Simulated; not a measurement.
# CH₃F₂InS: single points with varied inputs

Aim: run CH₃F₂InS under a spread of inputs, and see what each costs and gives.

The runs use an electronic-structure code, Gaussian basis; the settings change from run to run.

**1. The molecule**

The structure was relaxed beforehand with PBE0-D4 in a triple-zeta def2 set. In takes a core potential in def2 sets; no spin-orbit term is included.

SMILES `C[S][In]([F])[F]`, 8 atoms, charge 0, spin multiplicity 1.

Atoms are counted from 1 here; the program's logs count them from 0.

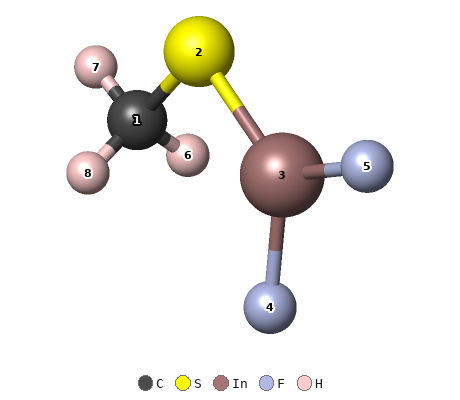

The geometry (carbon dark grey, sulfur yellow, indium brown, fluorine light blue, hydrogen pink); atoms are numbered from 1 in the order of the file.

**2. BHLYP/def2-SVP**

Options: charge +1, multiplicity 2, atoms shaken by 0.03 Å, D3(BJ) with three-body dispersion.

in.yaml reads:

```yaml
crystal:
  periodic: [false, false, false]
  atoms:
    - {symbol: C, position_ang: [-0.516937, -0.630113, 1.236127]}
    - {symbol: S, position_ang: [0.631574, 0.862681, 1.029819]}
    - {symbol: In, position_ang: [0.660669, 0.851472, -1.384006]}
    - {symbol: F, position_ang: [-0.399257, -0.351621, -2.424211]}
    - {symbol: F, position_ang: [1.627804, 2.054654, -2.519914]}
    - {symbol: H, position_ang: [-1.510495, -0.371581, 0.845484]}
    - {symbol: H, position_ang: [-0.486531, -0.738012, 2.351429]}
    - {symbol: H, position_ang: [-0.115411, -1.584597, 0.790595]}
basis:
  gaussian: {orbitals: def2-SVP}
total_charge: 1
magnetization: {spin_polarized: true, initial_magnetization: 1}
hamiltonian: {xc: {name: BHLYP}, dispersion: d3bjatm}
```

Command:

```bash
> dft run in.yaml --threads 4 --pin off --events-out ev --progress --plain --max-ram 10444MiB
```

The log of the run:

```text
Functional definition: BHLYP
  name "BHLYP"
  cite "Becke, J. Chem. Phys. 98, 1372 (1993) doi:10.1063/1.464304"
  cite "Becke, Phys. Rev. A 38, 3098 (1988) doi:10.1103/PhysRevA.38.3098"
  cite "Lee, Yang & Parr, Phys. Rev. B 37, 785 (1988) doi:10.1103/PhysRevB.37.785"
  parameter a = 0.5
  exchange = (1 - a)*b88_x + a*exact_x
  correlation = lyp_c
1054 factors; integrals over basis functions are off by at most 1.3e-3 eV
mean field evaluation 1: about -22493.8670 eV, gradient 5.9e1 eV
mean field evaluation 2: about -22433.8104 eV, gradient 1.3e2 eV
mean field evaluation 4: about -22507.0496 eV, gradient 6.0e0 eV
mean field evaluation 8: about -22507.3154 eV, gradient 1.8e-1 eV
mean field evaluation 16: about -22507.3158 eV, gradient 1.2e-3 eV
mean field -22507.31575888 eV, -827.1285981323 hartree, gradient 5.3e-5 eV, S^2 0.755502; 2 other end points of the search recorded, 0 dependent functions left out
reference -22507.31593960 eV, -827.1286047736 hartree; 32, 31 occupied and 69, 70 virtual orbitals, 1054 factors
Total energy: -22507.58620633 eV, -827.1385368928 hartree
```

It took 2.9 s on 4 threads of Arm Neoverse V1, shared host.

⟨S²⟩ 0.756.

**3. CCSD/STO-3G**

Set apart from the defaults: multiplicity 3, a point charge of 1.00 e beside it.

in.yaml reads:

```yaml
crystal:
  periodic: [false, false, false]
  atoms:
    - {symbol: C, position_ang: [-0.473918, -0.628520, 1.253422]}
    - {symbol: S, position_ang: [0.670333, 0.764958, 0.979351]}
    - {symbol: In, position_ang: [0.669130, 0.868821, -1.356461]}
    - {symbol: F, position_ang: [-0.403573, -0.378200, -2.388270]}
    - {symbol: F, position_ang: [1.631899, 2.081225, -2.509965]}
    - {symbol: H, position_ang: [-1.469636, -0.410909, 0.873144]}
    - {symbol: H, position_ang: [-0.525533, -0.747669, 2.335807]}
    - {symbol: H, position_ang: [-0.098701, -1.549696, 0.812973]}
basis:
  gaussian: {orbitals: STO-3G, point_charges: [{charge: 1.00, position_ang: [4.535, -0.490, -0.201]}]}
magnetization: {spin_polarized: true, initial_magnetization: 2}
hamiltonian: {xc: {name: HF}}
correlation: {method: ccsd}
```

Same command.

The log of the run, cut to the lines that bear on the results:

```text
Functional definition: HF
  name "HF"
  cite "Fock, Z. Phys. 61, 126 (1930) doi:10.1007/BF01340294"
  parent pbe
[...]
724 factors; integrals over basis functions are off by at most 3.4e-5 eV
[...]
mean field -171735.44440490 eV, -6311.1611754150 hartree, gradient 1.1e-6 eV, S^2 2.005270; 32 other end points of the search recorded, 0 dependent functions left out
determinant -171735.44440490 eV, -6311.1611754150 hartree, with singles and doubles -171739.63134322 eV, -6311.3150425602 hartree
determinant -171735.37400596 eV, -6311.1585883016 hartree, with singles and doubles -171739.48588416 eV, -6311.3096970385 hartree
determinant -171735.20690214 eV, -6311.1524473495 hartree, with singles and doubles -171739.44253488 eV, -6311.3081039817 hartree
determinant -171735.08668607 eV, -6311.1480294905 hartree, with singles and doubles -171739.22777522 eV, -6311.3002117096 hartree
[...]
determinant -171735.37400596 eV, -6311.1585883016 hartree, with singles and doubles -171739.52442417 eV, -6311.3111133574 hartree
determinant -171735.20690214 eV, -6311.1524473495 hartree, with singles and doubles -171739.53555020 eV, -6311.3115222317 hartree
determinant -171735.08668607 eV, -6311.1480294905 hartree, with singles and doubles -171739.29132860 eV, -6311.3025472534 hartree
determinant -171734.86128404 eV, -6311.1397461184 hartree, with singles and doubles -171739.45248159 eV, -6311.3084695164 hartree
26 core orbitals not correlated: weight in the atoms' cores, before any rotation towards them, 1.000 or more for the frozen orbitals, at most 0.000 for the correlated occupied ones
reference -171735.44440490 eV, -6311.1611754150 hartree; 21, 19 occupied and 7, 9 virtual orbitals, 724 factors
second order -3.10167712 eV of doubles, -0.00000000 eV of singles
cycle   1  -4.23938873 eV  change    6.0e-6 eV  update   6.1e-6
Total energy: -171739.68379363 eV, -6311.3169700773 hartree
```

Run time: 39 s. Hardware: 4 threads of Arm Neoverse V1, shared host.

⟨S²⟩ 2.005, T1 0.029.

**4. PBEsol/def2-TZVPD**

This run has charge -1, multiplicity 2, restricted open-shell orbitals.

Changes to in.yaml since step 3:

```diff
@@ -12,5 +12,6 @@
 basis:
-  gaussian: {orbitals: STO-3G, point_charges: [{charge: 1.00, position_ang: [4.535, -0.490, -0.201]}]}
-magnetization: {spin_polarized: true, initial_magnetization: 2}
-hamiltonian: {xc: {name: HF}}
-correlation: {method: ccsd}
+  gaussian: {orbitals: def2-TZVPD}
+total_charge: -1
+magnetization: {spin_polarized: false, initial_magnetization: 1}
+hamiltonian: {xc: {name: PBEsol}}
+output: {forces: true}
```

The command is unchanged.

The log of the run, cut to the lines that bear on the results:

```text
Functional definition: PBEsol
  name "PBEsol"
  cite "Perdew et al., Phys. Rev. Lett. 100, 136406 (2008) doi:10.1103/PhysRevLett.100.136406"
  cite "Perdew, Burke & Ernzerhof, Phys. Rev. Lett. 77, 3865 (1996) doi:10.1103/PhysRevLett.77.3865"
  parent pbesol
[...]
1445 factors; their error is unknown
[...]
mean field -22480.62067997 eV, -826.1475720769 hartree, gradient 4.4e-5 eV, S^2 0.750000; 3 other end points of the search recorded, 0 dependent functions left out
[...]
reference -22480.62075069 eV, -826.1475746759 hartree; 33, 32 occupied and 213, 214 virtual orbitals, 1445 factors
Total energy: -22480.62075069 eV, -826.1475746759 hartree
Atom 0 at    -0.473918    -0.628520     1.253422 Å, force     0.294233     0.352435     0.152950 eV/Å
Atom 1 at     0.670333     0.764958     0.979351 Å, force     0.105663     0.034789     2.023351 eV/Å
Atom 2 at     0.669130     0.868821    -1.356461 Å, force    -0.030466    -0.040559     0.082714 eV/Å
Atom 3 at    -0.403573    -0.378200    -2.388270 Å, force    -1.055701    -1.229924    -0.956860 eV/Å
Atom 4 at     1.631899     2.081225    -2.509965 Å, force     1.036113     1.301849    -1.169518 eV/Å
Atom 5 at    -1.469636    -0.410909     0.873144 Å, force    -0.387078     0.066835    -0.217633 eV/Å
Atom 6 at    -0.525533    -0.747669     2.335807 Å, force    -0.090480    -0.126900     0.326708 eV/Å
Atom 7 at    -0.098701    -1.549696     0.812973 Å, force     0.127716    -0.358525    -0.241713 eV/Å
Dipole moment:    -0.193895    -0.255417     0.483019 e Å
```

It took 9.5 s on 4 threads of Arm Neoverse V1, shared host; peak memory 0.5 GiB.

Largest force 2.034 eV/Å.

**5. wB97M-V/STO-3G**

Set apart from the defaults: charge -1, multiplicity 2, high accuracy.

Changes to in.yaml since step 4:

```diff
@@ -12,6 +12,7 @@
 basis:
-  gaussian: {orbitals: def2-TZVPD}
+  gaussian: {orbitals: STO-3G}
 total_charge: -1
-magnetization: {spin_polarized: false, initial_magnetization: 1}
-hamiltonian: {xc: {name: PBEsol}}
+magnetization: {spin_polarized: true, initial_magnetization: 1}
+hamiltonian: {xc: {name: wB97M-V}}
+accuracy: high
 output: {forces: true}
```

The command is unchanged.

The log of the run:

```text
Functional definition: wB97M-V
  name "wB97M-V"
  cite "Mardirossian & Head-Gordon, J. Chem. Phys. 144, 214110 (2016) doi:10.1063/1.4952647"
  cite "Becke, J. Chem. Phys. 107, 8554 (1997) doi:10.1063/1.475007"
  cite "Vydrov & Van Voorhis, J. Chem. Phys. 133, 244103 (2010) doi:10.1063/1.3521275"
  # Of w^i u^j: cxij and so on, Table III.
  parameter omega = 0.3/bohr
  parameter cx = 0.15
  parameter cx01 = 1.007
  parameter cx10 = 0.259
  parameter css00 = 0.443
  parameter css04 = -1.437
  parameter css10 = -4.535
  parameter css20 = -3.390
  parameter css43 = 4.278
  parameter cos00 = 1.000
  parameter cos10 = 1.358
  parameter cos20 = 2.924
  parameter cos21 = -8.812
  parameter cos60 = -1.390
  parameter cos61 = 9.142
  parameter b = 6.0
  parameter c = 0.01
  gx(w, u) = 1 - cx + cx01*u + cx10*w
  gss(w, u) = css00 + css04*u^4 + css10*w + css20*w^2 + css43*w^4*u^3
  gos(w, u) = cos00 + cos10*w + (cos20 + cos21*u)*w^2 + (cos60 + cos61*u)*w^6
  exchange = spin_sum(e_x_unif_sr(omega)*gx(b97_w, b97_u_x)) + cx*exact_x_sr(omega) + exact_x_lr(omega)
  correlation = spin_sum(e_c_pw_mod_same_spin*gss(b97_w, b97_u_same))
      + integral(e_c_pw_mod_opposite_spin*gos(b97_w_opposite, b97_u_opposite)) + vv10(b, c)
1072 factors; integrals over basis functions are off by at most 4.8e-8 eV
254 factors; integrals over basis functions are off by at most 9.4e-10 eV
mean field evaluation 1: about -171832.5512 eV, gradient 1.7e1 eV
mean field evaluation 2: about -171834.5146 eV, gradient 1.3e1 eV
mean field evaluation 4: about -171835.6860 eV, gradient 7.7e-1 eV
mean field evaluation 8: about -171835.6865 eV, gradient 4.9e-2 eV
mean field evaluation 16: about -171835.6866 eV, gradient 7.2e-4 eV
mean field evaluation 32: about -171836.3756 eV, gradient 2.5e-8 eV
mean field -171836.37560531 eV, -6314.8703286166 hartree, gradient 2.5e-8 eV, S^2 0.752856; 2 other end points of the search recorded, 0 dependent functions left out
the calculation of the forces begins
reference -171836.37560818 eV, -6314.8703287218 hartree; 47, 46 occupied and 7, 8 virtual orbitals, 1072 factors
Total energy: -171836.37560818 eV, -6314.8703287218 hartree
Atom 0 at    -0.473918    -0.628520     1.253422 Å, force     1.039005     1.252838     0.071445 eV/Å
Atom 1 at     0.670333     0.764958     0.979351 Å, force    -0.000709     0.005220    -0.213818 eV/Å
Atom 2 at     0.669130     0.868821    -1.356461 Å, force    -0.008664    -0.006139    -0.033587 eV/Å
Atom 3 at    -0.403573    -0.378200    -2.388270 Å, force     0.007498     0.007260     0.029806 eV/Å
Atom 4 at     1.631899     2.081225    -2.509965 Å, force    -0.051640    -0.069182     0.135367 eV/Å
Atom 5 at    -1.469636    -0.410909     0.873144 Å, force    -0.497971    -0.237057    -0.149254 eV/Å
Atom 6 at    -0.525533    -0.747669     2.335807 Å, force    -0.341298    -0.428075     0.324642 eV/Å
Atom 7 at    -0.098701    -1.549696     0.812973 Å, force    -0.146221    -0.524865    -0.164600 eV/Å
Dipole moment:    -0.071500    -0.097190     0.235517 e Å
```

Run time: 42 s. Hardware: 4 threads of Arm Neoverse V1, shared host; peak memory 1.1 GiB.

Largest force 1.629 eV/Å, ⟨S²⟩ 0.753.

[end of part 1 of 2]
